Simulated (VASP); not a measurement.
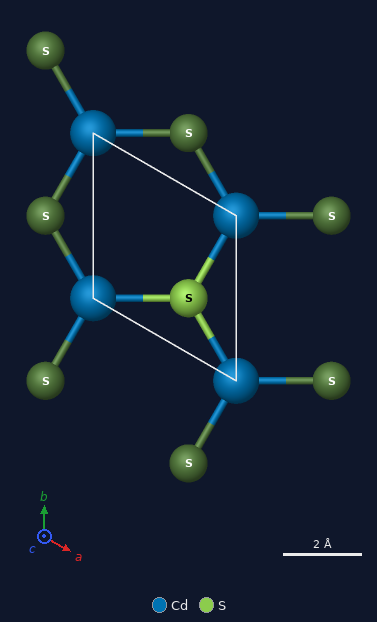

*The structure as given in the input (ball-and-stick view of the cell of the calculation, along the c axis; neighbours outside the cell are drawn fainter).*

**Dielectric calculation of CdS**

System: CdS (P3m1, 2 atoms in the cell).
Method: Kohn-Sham DFT of a periodic cell, PBE, VASP PAW PBE potentials, recommended, no spin polarisation (VASP 6.6.1).

The structure derives from a Materials Project entry. It belongs to a series of runs on one base structure; here: grid = ENCUT=400 k=11x11x7 EDIFF=1e-08 PREC=Accurate LREAL=False SIGMA=0.01.

### INCAR
```
PREC = Accurate
ENCUT = 400
EDIFF = 1E-8
ISMEAR = 0
SIGMA = 0.01
LREAL = False
LASPH = True
NELM = 100
ALGO = Normal
ISIF = 2
LWAVE = False
LCHARG = False
GGA = PE
LEPSILON = True
```

### KPOINTS
```
regular mesh
0
Gamma
  11 11 7
```

### POSCAR
```
CdS
1.0
    4.2611695877      0.0000000000      0.0000000000
   -2.1305847939      3.6902811128      0.0000000000
    0.0000000000      0.0000000000      5.8041729400
Cd S
1 1
Direct
    0.0000000000      0.0000000000      0.4426919200
    0.6666666667      0.3333333333      0.4343080800
```

Hardware: 1 thread of Intel Xeon (Granite Rapids), 96 GiB of memory available, shared host.

Launch command:
```bash
cat potpaw_PBE.64/Cd/POTCAR potpaw_PBE.64/S/POTCAR > POTCAR
mpirun -np 1 vasp_std > vasp.out
```

### OSZICAR
```
N       E                     dE             d eps       ncg     rms          rms(c)
DAV:   1     0.974886544447E+02    0.97489E+02   -0.70948E+03  2468   0.939E+02
DAV:   2    -0.553332417599E+00   -0.98042E+02   -0.93984E+02  2887   0.254E+02
DAV:   3    -0.636892825222E+01   -0.58156E+01   -0.57920E+01  2849   0.632E+01
DAV:   4    -0.643451776951E+01   -0.65590E-01   -0.65565E-01  2964   0.658E+00
DAV:   5    -0.643576956807E+01   -0.12518E-02   -0.12518E-02  2914   0.873E-01    0.755E+00
DAV:   6    -0.568206358462E+01    0.75371E+00   -0.15541E+00  3105   0.154E+01    0.591E+00
DAV:   7    -0.564870028283E+01    0.33363E-01   -0.33591E-01  2554   0.430E+00    0.296E+00
DAV:   8    -0.564738001787E+01    0.13203E-02   -0.38252E-02  2704   0.275E+00    0.335E-01
DAV:   9    -0.564668311437E+01    0.69690E-03   -0.60733E-03  2864   0.116E+00    0.121E-01
DAV:  10    -0.564711628108E+01   -0.43317E-03   -0.57802E-04  2579   0.231E-01    0.122E-01
[... 106 further cycles ...]
RMM:   6    -0.247299803061E+00    0.16774E-03   -0.11176E-03  4010   0.116E-01    0.382E-02
RMM:   7    -0.247506332385E+00   -0.20653E-03   -0.10828E-04  3830   0.584E-02    0.165E-02
RMM:   8    -0.248296065598E+00   -0.78973E-03   -0.29626E-05  3854   0.350E-02    0.537E-03
RMM:   9    -0.248347601883E+00   -0.51536E-04   -0.43095E-06  3946   0.116E-02    0.200E-03
RMM:  10    -0.248340180592E+00    0.74213E-05   -0.38135E-07  4077   0.306E-03    0.943E-04
RMM:  11    -0.248334131765E+00    0.60488E-05   -0.12384E-07  3914   0.161E-03    0.296E-04
RMM:  12    -0.248331553582E+00    0.25782E-05   -0.24705E-08  3672   0.396E-04    0.130E-04
RMM:  13    -0.248330468883E+00    0.10847E-05    0.72790E-08  3580   0.241E-04    0.322E-05
RMM:  14    -0.248330065468E+00    0.40342E-06    0.18071E-07  2593   0.973E-05    0.184E-05
RMM:  15    -0.248329976207E+00    0.89261E-07    0.15487E-07  2041   0.697E-05    0.756E-06
```

### Parts of OUTCAR
```
PREC = Accurate
   ENCUT = 400
   EDIFF = 1E-8
   ISMEAR = 0
   LREAL = False
   LASPH = True
   NELM = 100
   ISIF = 2
   GGA = PE
   LEPSILON = True

 Found     94 irreducible k-points:

 Following reciprocal coordinates:
            Coordinates               Weight
  0.000000  0.000000  0.000000      1.000000
  0.090909  0.000000  0.000000      6.000000
  0.181818  0.000000  0.000000      6.000000
  0.272727  0.000000  0.000000      6.000000
  0.363636  0.000000  0.000000      6.000000
  0.454545  0.000000  0.000000      6.000000
   k-points           NKPTS =     94   k-points in BZ     NKDIM =     94   number of bands    NBANDS=     13
   number of dos      NEDOS =    301   number of ions     NIONS =      2
   total plane-waves  NPLWV =  31360
   dimension x,y,z NGX =    28 NGY =   28 NGZ =   40
   dimension x,y,z NGXF=    56 NGYF=   56 NGZF=   80
   ions per type =               1   1
   NGX,Y,Z   is equivalent  to a cutoff of  10.92, 10.92, 11.46 a.u.
   NGXF,Y,Z  is equivalent  to a cutoff of  21.85, 21.85, 22.91 a.u.
 SYSTEM =  unknown system
   PREC   = accura    normal or accurate (medium, high low for compatibility)
   ISTART =      0    job   : 0-new  1-cont  2-samecut
   ICHARG =      2    charge: 1-file 2-atom 10-const
   ISPIN  =      1    spin polarized calculation?
   LNONCOLLINEAR =      F non collinear calculations
   LSORBIT =      F    spin-orbit coupling
   LASPH  =      T    aspherical Exc in radial PAW
   ENCUT  =  400.0 eV  29.40 Ry    5.42 a.u.   6.95  6.95  9.47*2*pi/ulx,y,z
   NELM   =    100;   NELMIN=  2; NELMDL= -5     # of ELM steps
   EDIFF  = 0.1E-07   stopping-criterion for ELM
   LREAL  =      F    real-space projection
   EDIFFG = 0.1E-06   stopping-criterion for IOM
   NSW    =      0    number of steps for IOM
   IBRION =     -1    ionic relax: 0-MD 1-quasi-New 2-CG
   NFREE  =      0    steps in history (QN), initial steepest desc. (CG)
   ISIF   =      2    stress and relaxation
   ISYM   =      2    0-nonsym 1-usesym 2-fastsym
   POTIM  = 0.5000    time-step for ionic-motion
   TEBEG  =    0.0;   TEEND  =   0.0 temperature during run
   PSTRESS=    0.0 pullay stress
   NELECT =      18.0000    total number of electrons
   NUPDOWN=      -1.0000    fix difference up-down
   EMIN   =  10.00;   EMAX   =-10.00  energy-range for DOS
   EFERMI =   0.00;   METHOD = LEGACY
   ISMEAR =     0;   SIGMA  =   0.01  broadening in eV -4-tet -1-fermi 0-gaus
   EFERMI_NEDOS =   21; number of points for ismear=-14 and -15
   IALGO  =     38    algorithm
   IMIX   =      4    mixing-type and parameters
     AMIX     =   0.40;   BMIX     =  1.00
     AMIX_MAG =   1.60;   BMIX_MAG =  1.00
  volume/ion in A,a.u.               =      45.64       307.96
  Fermi-wavevector in a.u.,A,eV,Ry     =   0.952919  1.800756 12.354841  0.908055
  Thomas-Fermi vector in A             =   2.081527
   LORBIT       =      0    0 simple, 1 ext, 2 COOP (PROOUT), +10 PAW based schemes
   GGA     = PE    functional components
   LHFCALC =     F    Hartree Fock is set to
   AEXX    =    0.0000 exact exchange contribution
   IVDW    =     0    specifies the selected vdW correction
   LEPSILON=     T    determine dielectric tensor
   LRPA    =     F    only Hartree local field effects (RPA)
 non-spin polarized calculation
 Gauss-broadening in eV      SIGMA  =   0.01
  energy-cutoff  :      400.00
  volume of cell :       91.27
 maximum number of plane-waves:      1674
   NGX = 13   NGY = 13   NGZ = 19

--------------------------------------- Ionic step        1  -------------------------------------------

 number of electron      18.0000020 magnetization

 E-fermi :  -2.0147     XC(G=0):  -6.1441     alpha+bet : -3.8541

 val. band max:       -2.1176798711   @ k =   0.0000   0.0000   0.4286
 cond. band min:      -0.6469781277   @ k =   0.0000   0.0000   0.0000
 fundamental gap:      1.4707017434
 Fermi energy:        -2.0147482659

 k-point     1 :       0.0000    0.0000    0.0000
  band No.  band energies     occupation
      1     -13.7286      2.00000
      2      -9.7543      2.00000
      3      -9.7543      2.00000
      4      -9.2490      2.00000
      5      -9.2490      2.00000
      6      -9.0428      2.00000
      7      -3.1668      2.00000
      8      -2.1217      2.00000
      9      -2.1217      2.00000
     10      -0.6470      0.00000
     11       3.4609      0.00000
     12       4.8114      0.00000
     13       4.8115      0.00000

 k-point     2 :       0.0909    0.0000    0.0000
  band No.  band energies     occupation
      1     -13.7024      2.00000
      2      -9.7433      2.00000
      3      -9.7329      2.00000
      4      -9.2577      2.00000
      5      -9.2502      2.00000
      6      -9.0338      2.00000
      7      -3.1069      2.00000
      8      -2.6648      2.00000
      9      -2.2425      2.00000
     10      -0.1543      0.00000
     11       3.5569      0.00000
     12       4.6455      0.00000
     13       4.7093      0.00000

 k-point     3 :       0.1818    0.0000    0.0000
  band No.  band energies     occupation
      1     -13.6317      2.00000
      2      -9.7056      2.00000
      3      -9.6739      2.00000
      4      -9.2812      2.00000
      5      -9.2534      2.00000
      6      -9.0079      2.00000
      7      -3.5873      2.00000
      8      -2.9347      2.00000
      9      -2.5457      2.00000
     10       0.5959      0.00000
     11       3.7130      0.00000
     12       4.2848      0.00000
     13       4.5957      0.00000

 k-point     4 :       0.2727    0.0000    0.0000
  band No.  band energies     occupation
      1     -13.5386      2.00000
      2      -9.6357      2.00000
      3      -9.5932      2.00000
      4      -9.3112      2.00000
      5      -9.2576      2.00000
      6      -8.9673      2.00000
      7      -4.4828      2.00000
      8      -2.9083      2.00000
      9      -2.6968      2.00000
     10       1.1748      0.00000
     11       3.7083      0.00000
     12       3.8519      0.00000
     13       5.0629      0.00000

 k-point     5 :       0.3636    0.0000    0.0000
  band No.  band energies     occupation
      1     -13.4527      2.00000
      2      -9.5467      2.00000
      3      -9.5148      2.00000
      4      -9.3379      2.00000
      5      -9.2616      2.00000
      6      -8.9146      2.00000
      7      -5.2123      2.00000
      8      -3.2170      2.00000
      9      -2.4560      2.00000
     10       1.4772      0.00000
     11       3.3328      0.00000
     12       4.0394      0.00000
     13       5.5977      0.00000

 k-point     6 :       0.4545    0.0000    0.0000
  band No.  band energies     occupation
      1     -13.4016      2.00000
      2      -9.4819      2.00000
      3      -9.4665      2.00000
      4      -9.3533      2.00000
      5      -9.2639      2.00000
      6      -8.8677      2.00000
      7      -5.6378      2.00000
      8      -3.3924      2.00000
      9      -2.2999      2.00000
     10       1.5732      0.00000
     11       3.0725      0.00000
     12       4.5127      0.00000
     13       5.4306      0.00000

 [... further k-points ...]

  FORCE on cell =-STRESS in cart. coord.  units (eV):
  Direction    XX          YY          ZZ          XY          YZ          ZX
  --------------------------------------------------------------------------------------
  -------------------------------------------------------------------------------------
  Total       -0.1798033     -0.1798033     -0.1293196      0.0000000      0.0000000      0.0000000
  in kB       -3.1563106     -3.1563106     -2.2701078      0.0000000      0.0000000      0.0000000
  external PRESSURE =      -2.8609097 kB  Pullay stress =       0.0000000 kB

 VOLUME and BASIS-vectors are now :
 -----------------------------------------------------------------------------
  energy-cutoff  :      400.00
  volume of cell :       91.27
      direct lattice vectors                 reciprocal lattice vectors
     4.261169588  0.000000000  0.000000000     0.234677353  0.135491033  0.000000000
    -2.130584794  3.690281113  0.000000000     0.000000000  0.270982066  0.000000000
     0.000000000  0.000000000  5.804172940     0.000000000  0.000000000  0.172289835

 POSITION                                       TOTAL-FORCE (eV/Angst)
 -----------------------------------------------------------------------------------
      0.00000      0.00000      2.56946         0.000000     -0.000000     -0.002186
      2.13058      1.23009      2.52080        -0.000000      0.000000      0.002186
 -----------------------------------------------------------------------------------
    total drift:                               -0.000000     -0.000000      0.000344

  FREE ENERGIE OF THE ION-ELECTRON SYSTEM (eV)
  ---------------------------------------------------
  free  energy   TOTEN  =        -5.6473278870 eV

  energy  without entropy=       -5.6473278870  energy(sigma->0) =       -5.64732789

 HEAD OF MICROSCOPIC STATIC DIELECTRIC TENSOR (INDEPENDENT PARTICLE, excluding Hartree and local field effects)
 ------------------------------------------------------
           5.289808    -0.000000     0.000000
          -0.000000     5.289808    -0.000000
          -0.000000     0.000000     2.470502
 ------------------------------------------------------

 Free energy of the ion-electron system (eV)
  ---------------------------------------------------
  ---------------------------------------------------
  free energy    TOTEN  =        -1.10624858 eV

  energy without entropy =       -1.10624858

------------------------ aborting loop because EDIFF is reached ----------------------------------------

--------------------------------------- Ionic step        2  -------------------------------------------

------------------------ aborting loop because EDIFF is reached ----------------------------------------

--------------------------------------- Ionic step        3  -------------------------------------------

 Free energy of the ion-electron system (eV)
  ---------------------------------------------------
  ---------------------------------------------------
  free energy    TOTEN  =        -0.24832998 eV

  energy without entropy =       -0.24832998

------------------------ aborting loop because EDIFF is reached ----------------------------------------

 PIEZOELECTRIC TENSOR FIELD DIRECTION 3  (e Angst)
 -----------------------------------------------------------------------------
     0.01418 -0.00000  0.00000           (  0.00374 -0.00000  0.00000)
    -0.00000  0.01418 -0.00000           ( -0.00000  0.00374  0.00000)
     0.00000 -0.00000 -0.00893           (  0.00000  0.00000  0.00585)

 PIEZOELECTRIC TENSOR FIELD DIRECTION 3  (C/m^2)
 -----------------------------------------------------------------------------
     0.00249 -0.00000  0.00000
    -0.00000  0.00249 -0.00000
     0.00000 -0.00000 -0.00157

 MACROSCOPIC STATIC DIELECTRIC TENSOR (including local field effects in DFT)
 ------------------------------------------------------
           5.093288    -0.000000     0.000000
          -0.000000     5.093288     0.000000
           0.000000     0.000000     1.852873
 ------------------------------------------------------

 PIEZOELECTRIC TENSOR (including local field effects)  for field in x, y, z        (e  Angst)
          XX          YY          ZZ          XY          YZ          ZX
  --------------------------------------------------------------------------------
  x     0.00000    -0.00000     0.00000    -2.17906    -0.00000     0.10584
  y    -2.17906     2.17906    -0.00000    -0.00000     0.10584    -0.00000
  z     0.01418     0.01418    -0.00893    -0.00000     0.00000     0.00000

 PIEZOELECTRIC TENSOR (including local field effects)  for field in x, y, z        (C/m^2)
          XX          YY          ZZ          XY          YZ          ZX
  --------------------------------------------------------------------------------
  x     0.00000    -0.00000     0.00000    -0.38252    -0.00000     0.01858
  y    -0.38252     0.38252    -0.00000    -0.00000     0.01858    -0.00000
  z     0.00249     0.00249    -0.00157    -0.00000     0.00000     0.00000

 BORN EFFECTIVE CHARGES (including local field effects) (in |e|, cummulative output)
 ---------------------------------------------------------------------------------
 ion    1
    1     2.70990    -0.00000     0.00000
    2    -0.00000     2.70990    -0.00000
    3    -0.00000     0.00000     0.46758
 ion    2
    1    -2.70990     0.00000     0.00000
    2     0.00000    -2.70990     0.00000
    3     0.00000     0.00000    -0.46758
```

### CONTCAR
```
CdS
   1.00000000000000
     4.2611695877000004    0.0000000000000000    0.0000000000000000
    -2.1305847939000002    3.6902811128000002    0.0000000000000000
     0.0000000000000000    0.0000000000000000    5.8041729399999999
  Cd              S
     1     1
Direct
     0.0000000000000000    0.0000000000000000    0.4426919200000015
     0.6666666667000030    0.3333333332999970    0.4343080800000010

  0.00000000E+00  0.00000000E+00  0.00000000E+00
  0.00000000E+00  0.00000000E+00  0.00000000E+00
```

### Summary

| quantity | value |
| --- | --- |
| outcome | converged |
| space group (tolerance 0.01 Å) | P3m1 (156) |
| electrons treated | 18 |
| Fermi energy of the self-consistent step | −2.015 eV |
| gap on the k-point mesh | 1.47 eV |
| ε∞ (xx, yy, zz) | 5.09, 5.09, 1.85 |
| wall time | 7.1 min |
| peak memory | 0.81 GiB |

### Remarks

Settings chosen away from the usual ones: grid = ENCUT=400 k=11x11x7 EDIFF=1e-08 PREC=Accurate LREAL=False SIGMA=0.01. The settings depart from the standard set-up of this series, which can bear on the numbers.
